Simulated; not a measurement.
# Fe2C: one candidate structure, part 2 of 3

Aim: relax Fe2C from this start, structure listed in a database for this formula (Pnma, No. 62), and see where it ends.

DFT PBE, scalar-relativistic, plane waves, PAW. Earlier steps stand in the parts before.

### 3 The relaxation

Contents of input.yaml:

```yaml
crystal:
  lattice:
    - [6.172183, 0.0, 0.0]
    - [0.0, 2.603103, 0.0]
    - [0.0, 0.0, 6.580982]
  atoms:
    - { symbol: Fe, position: [0.824166, 0.25, 0.025111], spin: 1.12 }
    - { symbol: Fe, position: [0.324166, 0.25, 0.474889], spin: 1.12 }
    - { symbol: Fe, position: [0.175834, 0.75, 0.974889], spin: 1.12 }
    - { symbol: Fe, position: [0.675834, 0.75, 0.525111], spin: 1.12 }
    - { symbol: Fe, position: [0.506144, 0.75, 0.17965], spin: 1.91 }
    - { symbol: Fe, position: [0.006144, 0.75, 0.32035], spin: 1.91 }
    - { symbol: Fe, position: [0.493856, 0.25, 0.82035], spin: 1.91 }
    - { symbol: Fe, position: [0.993856, 0.25, 0.67965], spin: 1.91 }
    - { symbol: C, position: [0.775789, 0.75, 0.811378], spin: -0.12 }
    - { symbol: C, position: [0.275789, 0.75, 0.688622], spin: -0.12 }
    - { symbol: C, position: [0.224211, 0.25, 0.188622], spin: -0.12 }
    - { symbol: C, position: [0.724211, 0.25, 0.311378], spin: -0.12 }
basis:
  ecutwfc: 420
kpoints:
  mp_grid: { grid: [6, 14, 6] }
hamiltonian:
  xc: pbe
scf:
  occupations: { method: gaussian, width: 0.1 }
output:
  forces: true
  stress: true
  eigenvalues: true
  populations: true
magnetization:
  spin_polarized: true
relax:
  adjacent_minimum: "off"
  f_tol: 0.01
  max_steps: 80
  cell: { stress_tol: 0.05 }
```

Run with:

```sh
dft run input.yaml --threads 4 --pin off --max-ram 10240MiB --backend cpu --events-out ev --progress --plain --runs-dir out
```

Output:

```text
Warning: RAYON_NUM_THREADS=4 ignored (pool sized by the plan → 4); use --threads N
Engine: dft, x86_64-unknown-linux-gnu
Pseudopotentials: kind: paw
Pseudopotential: Fe, paw, valence charge 16, recommended cutoff 420 eV (normal), Fe.paw
Pseudopotential: C, paw, valence charge 4, recommended cutoff 420 eV (normal), C.paw
Functional definition: PBE
  parameter kappa = 0.804
  parameter beta = 0.06672455060314922
  exchange = pbe_x(kappa = kappa, mu = beta*pi^2/3)
  correlation = pbe_c(beta = beta)
Crystal: 12 atoms, lattice volume = 105.736 Å³
Basis set: ecut = 420 eV, 2049 PW (Γ), exchange–correlation on 90×36×90 points (8 copies of the dense FFT grid, shifted against one another)
Bands: 94, of which v1, the nominal top of the filled ones, is band 72 counted from 1 (71 counted from 0)
Symmetry: 8 space group operations
Space group: Pnma (ITA 62), of the structure as read, at distance tolerance 4.7e-5 Å
Magnetic group: BNS 62.441 (UNI 539), of the structure as read, at distance tolerance 4.7e-5 Å
k-points: 128 of 504
Non-local potential: Fe, projectors of the file, l = 0: 3, l = 1: 2, l = 2: 3, l = 3: 1
Non-local potential: C, projectors of the file, l = 0: 2, l = 1: 2, l = 2: 1
PAW form: soft (Blöchl's): semilocal exchange-correlation on the pseudo side does not see the compensation charge
PAW one-centre angular grid: Fe, 590 points (default); XC on 64 Gauss nodes
PAW one-centre angular grid: C, 110 points (default); XC on 64 Gauss nodes
Initial density: superposition of atomic densities (chi_scale 0.1, normalization cell, long waves kept (reshape's long-wave potential 0.00 eV rms))
Starting moments: Σ|m| = 12.6 μB on 12 of 12 sites
Initial wavefunctions: pseudopotential atomic-orbital guess
Functional: x = pbe(κ = 0.804, μ = 0.2195149727645171), c = pbe(β = 0.06672455060314922)
iter 1 solved again at ethr=1.72e-3 eV; its pass at ethr=3.10e-3 eV (dr2=2.48e0 eV) is discarded
SCF iter   1: F=—  HF=-36820.994179 eV  |F-HF|=—  |Δ(HF+E_count)|=         —  Δρ=4.28e-2 (↑2.91e-2 ↓4.28e-2)  dr2=2.50e0  dr2_m=2.82e-1  M=10.855 μB ∫|m|=11.786 μB  β_m=0.30  ethr=1.72e-3  ⟨swp⟩=2.0  Hψ=100109  notcnv=0
Mixer restart at iter 1: flushing history
preconditioner: auto → Kerker (q_TF=auto, 2.872 Å⁻¹)  [metal: Δε(μ)=0.002 eV  Ē_g=7.443 eV  σ=0.100 eV  W_gap=0.01  n_scr=44 (ndim 8)  ℏωp=32.3 eV  f_vac=0.000  D(μ)=9.81/eV (n_scr^D=126)]
spin=Collinear: Kerker preconditioning applied to the charge; magnetization (m = ρ↑ − ρ↓) channel mixes plain (no charge-response kernel on spin).
SCF iter   2: F=—  HF=-36831.073127 eV  |F-HF|=—  |Δ(HF+E_count)|=    1.01e1  Δρ=2.56e-2 (↑1.85e-2 ↓2.56e-2)  dr2=6.96e-1  dr2_m=2.10e-1  M=10.925 μB ∫|m|=11.965 μB  β_m=0.49  ethr=1.72e-3  ⟨swp⟩=2.0  Hψ=29434  notcnv=0
SCF iter   3: F=—  HF=-36843.449562 eV  |F-HF|=—  |Δ(HF+E_count)|=    1.24e1  Δρ=1.06e-2 (↑1.06e-2 ↓9.82e-3)  dr2=1.91e-1  dr2_m=4.81e-2  M=10.895 μB ∫|m|=12.141 μB  β_m=0.59  ethr=4.83e-4  ⟨swp⟩=2.2  Hψ=34778  notcnv=0  defer=644
SCF iter   4: F=—  HF=-36845.647297 eV  |F-HF|=—  |Δ(HF+E_count)|=         —  Δρ=8.47e-3 (↑8.47e-3 ↓4.16e-3)  dr2=1.56e-1  dr2_m=1.49e-2  M=10.978 μB ∫|m|=12.396 μB  β_m=0.59  ethr=1.33e-4  ⟨swp⟩=2.1  Hψ=39614  notcnv=0  defer=2248
Mixer restart at iter 4: flushing history
SCF iter   5: F=—  HF=-36845.667642 eV  |F-HF|=—  |Δ(HF+E_count)|=   2.03e-2  Δρ=4.64e-3 (↑4.64e-3 ↓3.36e-3)  dr2=4.48e-2  dr2_m=1.21e-3  M=10.903 μB ∫|m|=12.341 μB  β_m=0.60  ethr=1.08e-4  ⟨swp⟩=2.0  Hψ=33626  notcnv=0  defer=2440
SCF iter   6: F=—  HF=-36845.671570 eV  |F-HF|=—  |Δ(HF+E_count)|=   3.93e-3  Δρ=3.27e-3 (↑3.27e-3 ↓1.43e-3)  dr2=2.09e-2  dr2_m=2.27e-3  M=10.916 μB ∫|m|=12.369 μB  β_m=0.62  ethr=3.11e-5  ⟨swp⟩=2.6  Hψ=40775  notcnv=0  defer=2568
SCF iter   7: F=—  HF=-36845.669228 eV  |F-HF|=—  |Δ(HF+E_count)|=   2.34e-3  Δρ=1.86e-3 (↑6.11e-4 ↓1.86e-3)  dr2=3.71e-3  dr2_m=9.54e-4  M=10.883 μB ∫|m|=12.350 μB  β_m=0.81  ethr=1.45e-5  ⟨swp⟩=2.0  Hψ=31441  notcnv=0  defer=2631
SCF iter   8: F=—  HF=-36845.670556 eV  |F-HF|=—  |Δ(HF+E_count)|=   1.33e-3  Δρ=1.29e-3 (↑1.29e-3 ↓5.03e-4)  dr2=1.57e-3  dr2_m=2.80e-4  M=10.881 μB ∫|m|=12.348 μB  β_m=0.78  ethr=2.58e-6  ⟨swp⟩=2.0  Hψ=37972  notcnv=0  defer=2637
SCF iter   9: F=—  HF=-36845.670336 eV  |F-HF|=—  |Δ(HF+E_count)|=   2.20e-4  Δρ=1.05e-3 (↑1.05e-3 ↓3.94e-4)  dr2=1.49e-3  dr2_m=1.47e-4  M=10.900 μB ∫|m|=12.369 μB  β_m=0.76  ethr=1.09e-6  ⟨swp⟩=2.0  Hψ=39876  notcnv=0  defer=2614
SCF iter  10: F=—  HF=-36845.670304 eV  |F-HF|=—  |Δ(HF+E_count)|=   3.10e-5  Δρ=3.09e-4 (↑3.09e-4 ↓1.31e-4)  dr2=1.60e-4  dr2_m=1.30e-5  M=10.895 μB ∫|m|=12.365 μB  β_m=0.87  ethr=1.03e-6  ⟨swp⟩=2.0  Hψ=30268  notcnv=0  defer=2624
SCF iter  11: F=—  HF=-36845.670306 eV  |F-HF|=—  |Δ(HF+E_count)|=   1.22e-6  Δρ=4.97e-5 (↑1.86e-5 ↓4.97e-5)  dr2=1.31e-6  dr2_m=8.64e-7  M=10.896 μB ∫|m|=12.366 μB  β_m=0.94  ethr=1.11e-7  ⟨swp⟩=2.0  Hψ=29998  notcnv=0  defer=2626
SCF iter  12: F=—  HF=-36845.670308 eV  |F-HF|=—  |Δ(HF+E_count)|=   2.42e-6  Δρ=2.35e-5 (↑2.35e-5 ↓1.32e-5)  dr2=1.51e-7  dr2_m=3.07e-7  M=10.896 μB ∫|m|=12.367 μB  β_m=0.97  ethr=9.11e-10  ⟨swp⟩=2.0  Hψ=34078  notcnv=0  defer=2625
SCF iter  13: F=—  HF=-36845.670308 eV  |F-HF|=—  |Δ(HF+E_count)|=   2.80e-8  Δρ=3.72e-6 (↑3.72e-6 ↓3.25e-6)  dr2=4.08e-8  dr2_m=3.93e-10  M=10.897 μB ∫|m|=12.367 μB  β_m=0.94  ethr=1.05e-10  ⟨swp⟩=2.1  Hψ=32186  notcnv=0  defer=2626
SCF iter  14: F=—  HF=-36845.670308 eV  |F-HF|=—  |Δ(HF+E_count)|=   7.82e-9  Δρ=1.71e-6 (↑1.71e-6 ↓1.15e-6)  dr2=8.27e-9  dr2_m=1.57e-10  M=10.897 μB ∫|m|=12.367 μB  β_m=0.97  ethr=2.83e-11  ⟨swp⟩=2.3  Hψ=35966  notcnv=0  defer=2626
SCF iter  15: F=-36845.670308 eV  HF=-36845.670308 eV  |F-HF|=2.39e-9  |Δ(HF+E_count)|=  8.08e-10  Δρ=8.04e-7 (↑8.04e-7 ↓7.43e-7)  dr2=2.24e-9  dr2_m=8.98e-12  M=10.897 μB ∫|m|=12.367 μB  ethr=5.74e-12  ⟨swp⟩=6.2  Hψ=77767  notcnv=0
SCF 1 converged in 15 iterations: F = -36845.670308 eV  dr2 = 2.24e-9
relax step   1: F+E_penalty+E_count = -36845.67030811 eV  Δ(F+E_penalty+E_count) = +0.000e0 eV  max|allowed force component| = 9.998e-2 eV/Å  Δτ_max = 0.0000 Å  P = -3.288 GPa  Ω = 105.736 Å³  (15 SCF iters, dr2 threshold 1.00e-7 eV, accepted)
[... 17 lines left out ...]
relax step   2: F+E_penalty+E_count = -36845.68742435 eV  Δ(F+E_penalty+E_count) = -1.712e-2 eV  max|allowed force component| = 7.626e-2 eV/Å  Δτ_max = 0.0096 Å  P = -1.765 GPa  Ω = 105.151 Å³  energy of the carried Pulay correction = +1.040e-3 eV  (8 SCF iters, dr2 threshold 1.20e-6 eV, accepted)
[... 14 lines left out ...]
relax step   3: F+E_penalty+E_count = -36845.69834611 eV  Δ(F+E_penalty+E_count) = -1.092e-2 eV  max|allowed force component| = 5.839e-2 eV/Å  Δτ_max = 0.0185 Å  P = +0.282 GPa  Ω = 104.447 Å³  energy of the carried Pulay correction = +2.301e-3 eV  (8 SCF iters, dr2 threshold 1.20e-6 eV, accepted)
[... 15 lines left out ...]
relax step   4: F+E_penalty+E_count = -36845.69963223 eV  Δ(F+E_penalty+E_count) = -1.286e-3 eV  max|allowed force component| = 2.724e-2 eV/Å  Δτ_max = 0.0190 Å  P = +0.109 GPa  Ω = 104.501 Å³  energy of the carried Pulay correction = +2.202e-3 eV  (10 SCF iters, dr2 threshold 4.51e-7 eV, accepted)
[... 12 lines left out ...]
relax step   5: F+E_penalty+E_count = -36845.70016233 eV  Δ(F+E_penalty+E_count) = -5.301e-4 eV  max|allowed force component| = 2.097e-3 eV/Å  Δτ_max = 0.0053 Å  P = +0.002 GPa  Ω = 104.584 Å³  energy of the carried Pulay correction = +2.055e-3 eV  (6 SCF iters, dr2 threshold 4.38e-7 eV, accepted)
[... 16 lines left out ...]
relax step   6: F+E_penalty+E_count = -36845.69830910 eV  Δ(F+E_penalty+E_count) = +1.853e-3 eV  max|allowed force component| = 2.080e-3 eV/Å  Δτ_max = 0.0000 Å  P = -0.020 GPa  Ω = 104.584 Å³  stress off target by 4.92e-2 GPa  SCF on the basis re-selected at this cell (its energy is not comparable with the rows above)  (11 SCF iters)
basis re-selected at this cell: Δ(F+E_penalty+E_count) = +1.853e-3 eV, ΔP = -0.022 GPa vs the last step (what re-selecting the basis moved, of the pressure what is left beyond the Pulay correction that the steps carried, after the strain that the cell walked since its last selection, with what the two solves' SCF thresholds leave and, on support functions, any second-order correction that the steps lacked; it is no measure of the basis error at this ecutwfc). This SCF's stress stands 4.92e-2 GPa from its target on what of the cell is left free (relax.cell.stress_tol is 5.00e-2 GPa) and its largest allowed force component is 2.08e-3 eV/Å (relax.f_tol is 1.00e-2 eV/Å): within both
SCF converged after 11 iterations
Magnetization: 10.6983 μB (77.3492 up, 66.6508 down)
Absolute magnetization: 12.1221 μB (∫|ρ↑−ρ↓|, with the PAW one-centre terms)
Spin contamination: 0.1975 ħ² per cell (⟨S²⟩ above its minimum at these occupations)
Per-site moments (μB) at R_I (Å): [(1.0084176495249717, 0.7974721351869412), (1.0084176495249704, 0.7974721351869406), (1.0084176495249713, 0.7974721351869412), (1.0084176495249704, 0.7974721351869412), (1.6961084891664222, 0.8520545830052367), (1.6961084891664238, 0.8520545830052372), (1.696108489166424, 0.8520545830052372), (1.6961084891664227, 0.852054583005237), (-0.10346432197821209, 0.7974721351869412), (-0.1034643219782121, 0.7974721351869406), (-0.1034643219782115, 0.7974721351869412), (-0.10346432197821145, 0.7974721351869412)]
Free energy (F): -36845.698309 eV
Harris-Foulkes:  -36845.698309 eV  (|F-HF|=2.91e-11)
Internal energy: -36845.652706 eV  (E = F + TS)
E sigma→0 (E₀):  -36845.675508 eV
Entropy (-TS):   -0.045603 eV (-3.800 meV/atom)
Fermi energy:    19.620568 eV
--- Per-component energies (eV) ---
  E_band       = -1441.453775
  E_kinetic    = 3184.730478
  E_local      = -16775.292443  (includes V_loc(G=0)·N_el)
  E_nonlocal   = 1828.709670
  E_hartree    = 7087.626321
  E_xc         = -1145.708083
  E_vxc        = -1467.323899  (∫ρ·V_xc dr)
  E_paw        = -11308.932612  (= ΣΔE_a)
  E_vpaw       = -2387.537319  (= ΣTr[D̂ρ^β])
  E_aug_tail   = 0.006429  (compensation charges beyond the density's cutoff)
  E_ewald      = -19716.792466
  E_smearing   = -0.045603  (= −TS)
  E_closure    = 0.000000  (closes the sum)
  Σ components = -36845.698309   (vs F -36845.698309, Δ=0.00e0)
--- Forces (eV/Å), atoms counted from 1 ---
  atom   1  Fe     0.00208004    -0.00000000    -0.00024669
  atom   2  Fe     0.00208004    -0.00000000     0.00024669
  atom   3  Fe    -0.00208004     0.00000000     0.00024669
  atom   4  Fe    -0.00208004     0.00000000    -0.00024669
  atom   5  Fe    -0.00110216     0.00000000     0.00052872
  atom   6  Fe    -0.00110216     0.00000000    -0.00052872
  atom   7  Fe     0.00110216    -0.00000000    -0.00052872
  atom   8  Fe     0.00110216    -0.00000000     0.00052872
  atom   9  C      0.00034932    -0.00000000    -0.00141345
  atom  10  C      0.00034932     0.00000000     0.00141345
  atom  11  C     -0.00034932     0.00000000     0.00141345
  atom  12  C     -0.00034932     0.00000000    -0.00141345
  max |Σ_I F_I| component: 1.65e-18 eV/Å
--- Stress (GPa, compression-positive) ---
       -0.032703       0.000000       0.000000
        0.000000      -0.049160      -0.000000
        0.000000      -0.000000       0.022739
  P = ⅓ Tr σ = -0.0197 GPa (-0.197 kbar)
--- Band table (eV; the first three rows and the last of 256) ---
  k-point 0 ↑: bands = ["-68.5856", "-68.5813", "-68.5723", "-68.5713", "-68.1611", "-68.1581", "-68.1398", "-68.1395", "-34.7918", "-34.7648", "-34.7543", "-34.7331", "-34.6178", "-34.5851", "-34.5777", "-34.5666", "-34.5598", "-34.5456", "-34.5433", "-34.5423", "-34.3445", "-34.3362", "-34.3067", "-34.2913", "-34.1717", "-34.1513", "-34.1468", "-34.1364", "-34.1162", "-34.1146", "-34.0243", "-34.0149", "5.1542", "6.5684", "6.7875", "7.6384", "11.6032", "11.9193", "12.2211", "12.4966", "13.9414", "14.4629", "14.7525", "15.1112", "15.2969", "15.4740", "15.5320", "15.7840", "16.1115", "16.2418", "16.2680", "16.3334", "16.3515", "16.6148", "16.7722", "16.7918", "16.8572", "17.0422", "17.1307", "17.1550", "17.1763", "17.5214", "17.6092", "17.6891", "17.7182", "17.7341", "17.7576", "17.9684", "18.0309", "18.3230", "18.5953", "18.7448", "18.7816", "18.9505", "19.0211", "19.1585", "19.1936", "19.3084", "19.4595", "19.5602", "19.8714", "21.3497", "21.7326", "21.9267", "22.0212", "22.0600", "23.7461", "23.8963", "24.5126", "24.8822", "25.6030", "26.6257", "26.9833", "28.0193"]
[... 3 lines left out ...]
--- Relaxed structure (5 steps of the walk, 5 accepted, 1 SCFs on fresh bases) ---
  F+E_penalty+E_count = -36845.69830910 eV   max|allowed force component| = 2.080e-3 eV/Å   (the final SCF, on the basis selected at the relaxed cell)
  cell:  # Å, volume = 104.5835 Å³
    - [6.156817194518863, 0.0, 0.0]
    - [0.0, 2.5839670317877568, 0.0]
    - [0.0, 0.0, 6.5738549634833285]
  atoms:
    - { symbol: Fe, position: [0.8230734501534321, 0.24999999999999997, 0.022550344088027332] }
    - { symbol: Fe, position: [0.3230734501534321, 0.24999999999999997, 0.4774496559119727] }
    - { symbol: Fe, position: [0.1769265498465679, 0.75, 0.9774496559119726] }
    - { symbol: Fe, position: [0.6769265498465677, 0.75, 0.5225503440880273] }
    - { symbol: Fe, position: [0.508609030154684, 0.75, 0.1803918217961812] }
    - { symbol: Fe, position: [0.008609030154683879, 0.75, 0.31960817820381887] }
    - { symbol: Fe, position: [0.49139096984531616, 0.24999999999999997, 0.8196081782038186] }
    - { symbol: Fe, position: [0.991390969845316, 0.24999999999999997, 0.6803918217961812] }
    - { symbol: C, position: [0.7690098814437019, 0.75, 0.809721377217087] }
    - { symbol: C, position: [0.26900988144370175, 0.75, 0.6902786227829127] }
    - { symbol: C, position: [0.2309901185562982, 0.24999999999999997, 0.1902786227829129] }
    - { symbol: C, position: [0.730990118556298, 0.24999999999999997, 0.30972137721708703] }
--- Löwdin populations: 12 sites ---
  site symbol       q [e]    m [muB]
     0     Fe     15.5811     1.0832
     1     Fe     15.5811     1.0832
     2     Fe     15.5811     1.0832
     3     Fe     15.5811     1.0832
     4     Fe     15.4661     1.7865
     5     Fe     15.4661     1.7865
     6     Fe     15.4661     1.7865
     7     Fe     15.4661     1.7865
     8      C      4.6722    -0.1584
     9      C      4.6722    -0.1584
    10      C      4.6722    -0.1584
    11      C      4.6722    -0.1584
  spilling = 0.007793 (of n_electrons = 144.000000)
```

Run time: 5.4 min. Hardware: 4 threads of Intel Xeon 6975P-C (Granite Rapids), shared host; peak memory 2.1 GiB.

Relaxation path:

| step | E - E(step 1) (eV/cell) | largest force component (eV/Å) | pressure (GPa) | volume (Å³) |
| --- | --- | --- | --- | --- |
| 1 | 0.0000 | 0.1000 | -3.29 | 105.74 |
| 2 | -0.0171 | 0.0763 | -1.76 | 105.15 |
| 3 | -0.0280 | 0.0584 | 0.28 | 104.45 |
| 4 | -0.0293 | 0.0272 | 0.11 | 104.50 |
| 5 | -0.0299 | 0.0021 | 0.00 | 104.58 |
| 6 | -0.0280 | 0.0021 | -0.02 | 104.58 |

Step 1 is the start. Step 6 repeats the geometry before it on a plane-wave basis chosen anew for that cell, so its energy need not be comparable with the rows above.

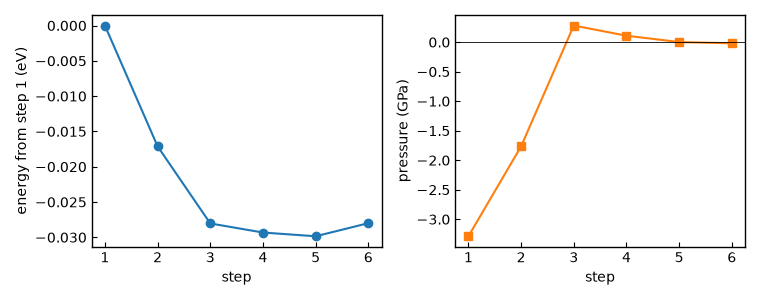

Energy and pressure along the relaxation.

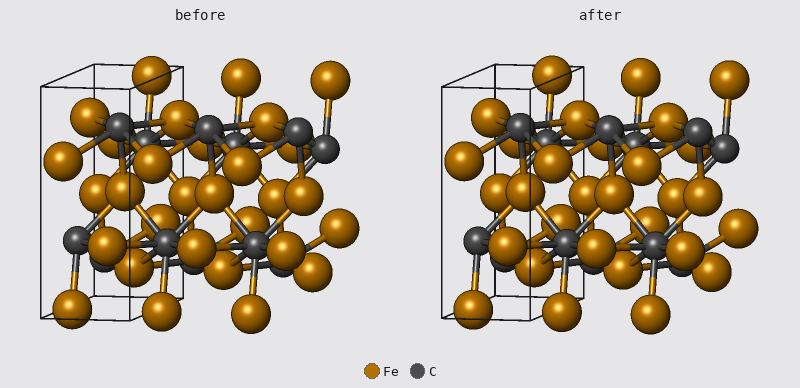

The structure before (left) and after (right) the relaxation, drawn at the same scale. The change is too small to see at this scale.

|  | before | after | change |
| --- | --- | --- | --- |
| a (Å) | 6.172 | 6.157 | -0.2 % |
| b (Å) | 2.603 | 2.584 | -0.7 % |
| c (Å) | 6.581 | 6.574 | -0.1 % |
| volume (Å³/atom) | 8.81 | 8.72 | -1.1 % |
| shortest distance (Å) | 1.939 | 1.933 | -0.3 % |
| space group (0.01 Å) | Pnma | Pnma | same |

Forces and stress were held to the start's 8 operations: a distortion of lower symmetry was not tested.

By site:

| atom | moment in the atom's sphere (μB) | Löwdin electrons |
| --- | --- | --- |
| Fe1 | 1.01 | 15.58 |
| Fe2 | 1.01 | 15.58 |
| Fe3 | 1.01 | 15.58 |
| Fe4 | 1.01 | 15.58 |
| Fe5 | 1.70 | 15.47 |
| Fe6 | 1.70 | 15.47 |
| Fe7 | 1.70 | 15.47 |
| Fe8 | 1.70 | 15.47 |
| C9 | -0.10 | 4.67 |
| C10 | -0.10 | 4.67 |
| C11 | -0.10 | 4.67 |
| C12 | -0.10 | 4.67 |

The Löwdin counts miss 1.12 of the 144 electrons, which the atomic orbitals do not span, so they are no charges.

[end of part 2 of 3]
